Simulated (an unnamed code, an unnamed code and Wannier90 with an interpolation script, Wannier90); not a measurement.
# Settings in Wannier-interpolated G0W0: TiZnBi2O6 (P4mm), part 2 of 3

Aim: vary the Wannier model and the GW settings for TiZnBi2O6 (P4mm) and see what the interpolated bands lose.

Wannier90 4.0.3; maximally localised Wannier functions from the overlaps of LDA states (plane waves, PAW). Known limits of the many-body steps: not at the basis limit; d shell near the gap, gap tends to lie low; no spin-orbit coupling; coarse k mesh.

So far: Starting point; Wannier model on 8×8×8, by Wannier90.

## (5) Wannier model on 8×8×8, by Wannier90

The input, w.win:

```
num_iter = 1200
conv_tol = 1.0e-8
conv_window = 5
dis_num_iter = 4000
dis_conv_tol = 1.0e-8
dis_mix_ratio = 0.7
write_hr = true
use_ws_distance = false
num_print_cycles = 50
! dft wannier90 interface
! projections by site (counted from 0) and shell: 2 6P, 3 6P, 4 2P, 5 2P, 6 2P, 7 2P, 8 2P, 9 2P, 0 3D, 1 3D
! states of the run's bands (counted from 1): 1-57
num_bands = 57
num_wann  = 34
dis_win_min = 2.72
dis_win_max = 15.86
dis_froz_min = 2.72
dis_froz_max = 11.72
guiding_centres = true

begin unit_cell_cart
Ang
                 5.300761                      0.0                      0.0
                      0.0                 5.300761                      0.0
                      0.0                      0.0                 4.995445
end unit_cell_cart

begin atoms_frac
Ti                       0.5                      0.5                 0.414067
Zn                       0.0                      0.0                 0.447087
Bi                       0.0                      0.5                 0.999853
Bi                       0.5                      0.0                 0.999853
O                   0.257147                 0.257147                  0.27283
O                   0.257147                 0.742853                  0.27283
O                        0.0                      0.0                 0.829198
O                        0.5                      0.5                 0.771623
O                   0.742853                 0.742853                  0.27283
O                   0.742853                 0.257147                  0.27283
end atoms_frac

mp_grid = 8 8 8

[... the mesh's points ...]
```

Launch:

```
> OMP_NUM_THREADS=1 mpirun -n 8 wannier90.x w > wannier90.x.log
```

The program printed:

```text
[banner, memory and clock lines left out]
TEM
                                    ------

                              Lattice Vectors (Ang)
                    a_1     5.300761   0.000000   0.000000
                    a_2     0.000000   5.300761   0.000000
                    a_3     0.000000   0.000000   4.995445

                   Unit Cell Volume:     140.36235  (Ang^3)

                        Reciprocal-Space Vectors (Ang^-1)
                    b_1     1.185336   0.000000   0.000000
                    b_2     0.000000   1.185336   0.000000
                    b_3     0.000000   0.000000   1.257783

 *----------------------------------------------------------------------------*
 |   Site       Fractional Coordinate          Cartesian Coordinate (Ang)     |
 +----------------------------------------------------------------------------+
 | ti   1   0.50000   0.50000   0.41407   |    2.65038   2.65038   2.06845    |
 | zn   1   0.00000   0.00000   0.44709   |    0.00000   0.00000   2.23340    |
 | bi   1   0.00000   0.50000   0.99985   |    0.00000   2.65038   4.99471    |
 | bi   2   0.50000   0.00000   0.99985   |    2.65038   0.00000   4.99471    |
 | o    1   0.25715   0.25715   0.27283   |    1.36307   1.36307   1.36291    |
 | o    2   0.25715   0.74285   0.27283   |    1.36307   3.93769   1.36291    |
 | o    3   0.00000   0.00000   0.82920   |    0.00000   0.00000   4.14221    |
 | o    4   0.50000   0.50000   0.77162   |    2.65038   2.65038   3.85460    |
 | o    5   0.74285   0.74285   0.27283   |    3.93769   3.93769   1.36291    |
 | o    6   0.74285   0.25715   0.27283   |    3.93769   1.36307   1.36291    |
 *----------------------------------------------------------------------------*
                                ------------
[...]
Delta: O_D= -0.1612544E-07 O_OD= -0.8629211E-06 O_TOT= -0.8790465E-06 <-- DLTA
 Cycle:   1200
[...]
Sum of centres and spreads ( 60.958751, 60.958752, 89.535591 )    41.46874034

   1200    -0.852E-06     0.0010599583       41.4687403383      99.23  <-- CONV
        O_D=      0.0135699 O_OD=      1.9360018 O_TOT=     41.4687403 <-- SPRD
 Delta: O_D= -0.2661583E-07 O_OD= -0.8257694E-06 O_TOT= -0.8523852E-06 <-- DLTA
 Final State
[...]
WF centre and spread   33  (  0.000000, -0.000000,  2.229492 )     0.33961959
  WF centre and spread   34  (  0.000000, -0.000000,  2.230206 )     0.32002048
  Sum of centres and spreads ( 60.958751, 60.958752, 89.535591 )    41.46874034

         Spreads (Ang^2)       Omega I      =    39.519168680
        ================       Omega D      =     0.013569863
                               Omega OD     =     1.936001796
    Final Spread (Ang^2)       Omega Total  =    41.468740338

 Writing checkpoint file w.chk... done

 *---------------------------------------------------------------------------*
 |                               PLOTTING                                    |
 *---------------------------------------------------------------------------*

 All done: wannier90 exiting
```

Frozen up to 3.13 eV; above it the model need not follow the bands. The electronic bands at the labelled points (eV, zero at the valence-band top; v1 is the highest filled band, c1 the lowest empty one):

| point | v4 | v3 | v2 | v1 | c1 | c2 | c3 | c4 |
| --- | --- | --- | --- | --- | --- | --- | --- | --- |
| Γ | -1.05 | -1.05 | -0.88 | -0.86 | 1.88 | 2.88 | 3.67 | 3.67 |
| X | -1.10 | -1.05 | -0.72 | -0.28 | 2.16 | 3.20 | 3.54 | 3.73 |
| M | -1.50 | -0.94 | 0.00 | 0.00 | 2.23 | 2.70 | 2.79 | 3.79 |
| Γ | -1.05 | -1.05 | -0.88 | -0.86 | 1.88 | 2.88 | 3.67 | 3.67 |
| Z | -0.90 | -0.88 | -0.87 | -0.85 | 1.53 | 2.53 | 3.32 | 3.32 |
| R | -0.98 | -0.95 | -0.75 | -0.36 | 2.44 | 3.12 | 3.23 | 3.36 |
| A | -1.60 | -0.97 | -0.10 | -0.10 | 2.50 | 3.31 | 3.46 | 3.65 |
| Z | -0.90 | -0.88 | -0.87 | -0.85 | 1.53 | 2.53 | 3.32 | 3.32 |
| jump to X | -1.10 | -1.05 | -0.72 | -0.28 | 2.16 | 3.20 | 3.54 | 3.73 |
| R | -0.98 | -0.95 | -0.75 | -0.36 | 2.44 | 3.12 | 3.23 | 3.36 |
| jump to M | -1.50 | -0.94 | 0.00 | 0.00 | 2.23 | 2.70 | 2.79 | 3.79 |
| A | -1.60 | -0.97 | -0.10 | -0.10 | 2.50 | 3.31 | 3.46 | 3.65 |

The same for Kohn-Sham, solved directly:

| point | v4 | v3 | v2 | v1 | c1 | c2 | c3 | c4 |
| --- | --- | --- | --- | --- | --- | --- | --- | --- |
| Γ | -1.05 | -1.05 | -0.88 | -0.86 | 1.88 | 2.88 | 3.67 | 3.67 |
| X | -1.10 | -1.05 | -0.72 | -0.28 | 2.16 | 3.14 | 3.54 | 3.71 |
| M | -1.50 | -0.94 | 0.00 | 0.00 | 2.23 | 2.70 | 2.79 | 3.79 |
| Γ | -1.05 | -1.05 | -0.88 | -0.86 | 1.88 | 2.88 | 3.67 | 3.67 |
| Z | -0.90 | -0.88 | -0.87 | -0.85 | 1.53 | 2.53 | 3.32 | 3.32 |
| R | -0.98 | -0.95 | -0.75 | -0.36 | 2.44 | 3.12 | 3.22 | 3.36 |
| A | -1.60 | -0.97 | -0.10 | -0.10 | 2.50 | 3.31 | 3.46 | 3.65 |
| Z | -0.90 | -0.88 | -0.87 | -0.85 | 1.53 | 2.53 | 3.32 | 3.32 |
| X | -1.10 | -1.05 | -0.72 | -0.28 | 2.16 | 3.14 | 3.54 | 3.71 |
| R | -0.98 | -0.95 | -0.75 | -0.36 | 2.44 | 3.12 | 3.22 | 3.36 |
| M | -1.50 | -0.94 | 0.00 | 0.00 | 2.23 | 2.70 | 2.79 | 3.79 |
| A | -1.60 | -0.97 | -0.10 | -0.10 | 2.50 | 3.31 | 3.46 | 3.65 |

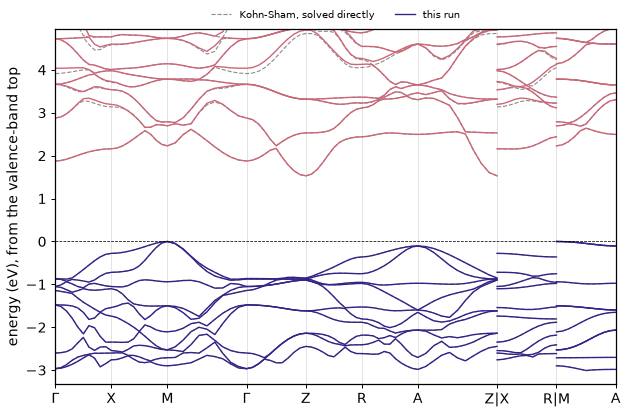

Electronic bands along the path; lines of filled and empty bands in two colours; dashed: Kohn-Sham, solved directly.

The loop ended before it converged.

## (6) Wannier model on 8×8×8, by Wannier90

Localised functions give a small Hamiltonian that interpolates between mesh points at no cost.

w.win: that of step 5 with these lines changed.

```diff
@@ -10,9 +10,9 @@
 ! dft wannier90 interface
-! projections by site (counted from 0) and shell: 2 6P, 3 6P, 4 2P, 5 2P, 6 2P, 7 2P, 8 2P, 9 2P, 0 3D, 1 3D
+! projections by site (counted from 0) and shell: 2 6S, 3 6S, 2 6P, 3 6P, 4 2P, 5 2P, 6 2P, 7 2P, 8 2P, 9 2P, 0 3D, 1 3D
 ! states of the run's bands (counted from 1): 1-57
 num_bands = 57
-num_wann  = 34
-dis_win_min = 2.72
+num_wann  = 36
+dis_win_min = -2.01
 dis_win_max = 15.86
-dis_froz_min = 2.72
+dis_froz_min = -2.01
 dis_froz_max = 11.72
```

The program printed:

```text
[banner, memory and clock lines left out]
TEM
                                    ------

                              Lattice Vectors (Ang)
                    a_1     5.300761   0.000000   0.000000
                    a_2     0.000000   5.300761   0.000000
                    a_3     0.000000   0.000000   4.995445

                   Unit Cell Volume:     140.36235  (Ang^3)

                        Reciprocal-Space Vectors (Ang^-1)
                    b_1     1.185336   0.000000   0.000000
                    b_2     0.000000   1.185336   0.000000
                    b_3     0.000000   0.000000   1.257783

 *----------------------------------------------------------------------------*
 |   Site       Fractional Coordinate          Cartesian Coordinate (Ang)     |
 +----------------------------------------------------------------------------+
 | ti   1   0.50000   0.50000   0.41407   |    2.65038   2.65038   2.06845    |
 | zn   1   0.00000   0.00000   0.44709   |    0.00000   0.00000   2.23340    |
 | bi   1   0.00000   0.50000   0.99985   |    0.00000   2.65038   4.99471    |
 | bi   2   0.50000   0.00000   0.99985   |    2.65038   0.00000   4.99471    |
 | o    1   0.25715   0.25715   0.27283   |    1.36307   1.36307   1.36291    |
 | o    2   0.25715   0.74285   0.27283   |    1.36307   3.93769   1.36291    |
 | o    3   0.00000   0.00000   0.82920   |    0.00000   0.00000   4.14221    |
 | o    4   0.50000   0.50000   0.77162   |    2.65038   2.65038   3.85460    |
 | o    5   0.74285   0.74285   0.27283   |    3.93769   3.93769   1.36291    |
 | o    6   0.74285   0.25715   0.27283   |    3.93769   1.36307   1.36291    |
 *----------------------------------------------------------------------------*
                                ------------
[...]
Sum of centres and spreads ( 63.609132, 63.609132,100.036858 )    40.53146868

    450    -0.577E-08     0.0000746170       40.5314686847      48.61  <-- CONV
        O_D=      0.0134980 O_OD=      4.6182351 O_TOT=     40.5314687 <-- SPRD
 Delta: O_D= -0.1890761E-09 O_OD= -0.5585590E-08 O_TOT= -0.5774666E-08 <-- DLTA

             <<<     Delta < 1.000E-08  over  5 iterations     >>>
             <<< Wannierisation convergence criteria satisfied >>>

 Final State
[...]
WF centre and spread   35  ( -0.000000, -0.000000,  2.232799 )     0.31785590
  WF centre and spread   36  (  0.000000,  0.000000,  2.230232 )     0.31917670
  Sum of centres and spreads ( 63.609132, 63.609132,100.036859 )    40.53146801

         Spreads (Ang^2)       Omega I      =    35.899735630
        ================       Omega D      =     0.013497971
                               Omega OD     =     4.618234408
    Final Spread (Ang^2)       Omega Total  =    40.531468009

 Writing checkpoint file w.chk... done

 *---------------------------------------------------------------------------*
 |                               PLOTTING                                    |
 *---------------------------------------------------------------------------*

 All done: wannier90 exiting
```

This step gave:

```yaml
gauge_invariant_spread: 35.90 Å²
diagonal_spread: 0.01350 Å²
off_diagonal_spread: 4.618 Å²
total_spread: 40.53 Å²
disentanglement_steps: 180
r_m_s_interpolation_error: 1.28e-4 eV
r_m_s_error_near_the_gap: 2.20e-4 eV
```

Near the gap the model misses directly solved bands by 0.2 meV r.m.s. and by 4 meV at most in the window tested. This tests the starting bands, not the corrections carried with them.

Frozen up to 3.13 eV; above it the model need not follow the bands. Electronic bands along the path, in eV, zero at the valence-band top:

| point | band 42 | band 43 | band 44 | band 45 | band 46 | band 47 | band 48 | band 49 |
| --- | --- | --- | --- | --- | --- | --- | --- | --- |
| Γ | -1.05 | -1.05 | -0.88 | -0.86 | 1.88 | 2.88 | 3.67 | 3.67 |
| X | -1.10 | -1.05 | -0.72 | -0.28 | 2.16 | 3.20 | 3.54 | 3.73 |
| M | -1.50 | -0.94 | 0.00 | 0.00 | 2.23 | 2.70 | 2.79 | 3.79 |
| Γ | -1.05 | -1.05 | -0.88 | -0.86 | 1.88 | 2.88 | 3.67 | 3.67 |
| Z | -0.90 | -0.88 | -0.87 | -0.85 | 1.53 | 2.53 | 3.32 | 3.32 |
| R | -0.98 | -0.95 | -0.75 | -0.36 | 2.44 | 3.12 | 3.23 | 3.36 |
| A | -1.60 | -0.97 | -0.10 | -0.10 | 2.50 | 3.31 | 3.46 | 3.65 |
| Z | -0.90 | -0.88 | -0.87 | -0.85 | 1.53 | 2.53 | 3.32 | 3.32 |
| jump to X | -1.10 | -1.05 | -0.72 | -0.28 | 2.16 | 3.20 | 3.54 | 3.73 |
| R | -0.98 | -0.95 | -0.75 | -0.36 | 2.44 | 3.12 | 3.23 | 3.36 |
| jump to M | -1.50 | -0.94 | 0.00 | 0.00 | 2.23 | 2.70 | 2.79 | 3.79 |
| A | -1.60 | -0.97 | -0.10 | -0.10 | 2.50 | 3.31 | 3.46 | 3.65 |

The same for Kohn-Sham, solved directly:

| point | band 42 | band 43 | band 44 | band 45 | band 46 | band 47 | band 48 | band 49 |
| --- | --- | --- | --- | --- | --- | --- | --- | --- |
| Γ | -1.05 | -1.05 | -0.88 | -0.86 | 1.88 | 2.88 | 3.67 | 3.67 |
| X | -1.10 | -1.05 | -0.72 | -0.28 | 2.16 | 3.14 | 3.54 | 3.71 |
| M | -1.50 | -0.94 | 0.00 | 0.00 | 2.23 | 2.70 | 2.79 | 3.79 |
| Γ | -1.05 | -1.05 | -0.88 | -0.86 | 1.88 | 2.88 | 3.67 | 3.67 |
| Z | -0.90 | -0.88 | -0.87 | -0.85 | 1.53 | 2.53 | 3.32 | 3.32 |
| R | -0.98 | -0.95 | -0.75 | -0.36 | 2.44 | 3.12 | 3.22 | 3.36 |
| A | -1.60 | -0.97 | -0.10 | -0.10 | 2.50 | 3.31 | 3.46 | 3.65 |
| Z | -0.90 | -0.88 | -0.87 | -0.85 | 1.53 | 2.53 | 3.32 | 3.32 |
| X | -1.10 | -1.05 | -0.72 | -0.28 | 2.16 | 3.14 | 3.54 | 3.71 |
| R | -0.98 | -0.95 | -0.75 | -0.36 | 2.44 | 3.12 | 3.22 | 3.36 |
| M | -1.50 | -0.94 | 0.00 | 0.00 | 2.23 | 2.70 | 2.79 | 3.79 |
| A | -1.60 | -0.97 | -0.10 | -0.10 | 2.50 | 3.31 | 3.46 | 3.65 |

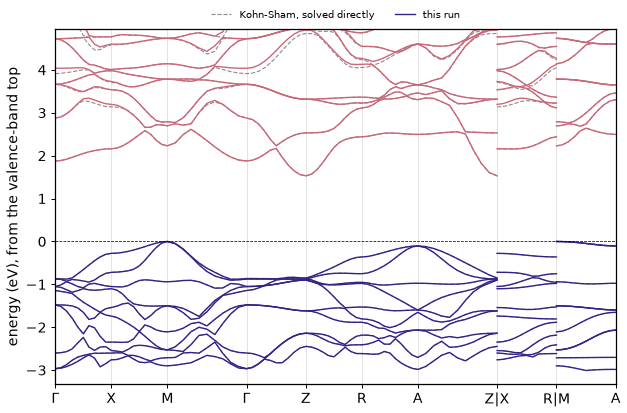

Electronic bands along the path; lines of filled and empty bands in two colours; dashed: Kohn-Sham, solved directly.

(Continued in part 3 of 3.)

[Paths, hosts, dates, memory and timing lines, banners, echoed tables and standing remarks are left out of the program output.]

[Logs are printed without paths, hosts, clocks, repeated set-up lines and the standing remarks that a program may print on its own settings, such as how far it seeks lower states.]

[Runs of the session that timed out or met a known fault of the program may be left out.]

[Hosts, paths, dates, database ids (printed as entryN), source tags and the programs' standing remarks are cut or masked in the printed files.]
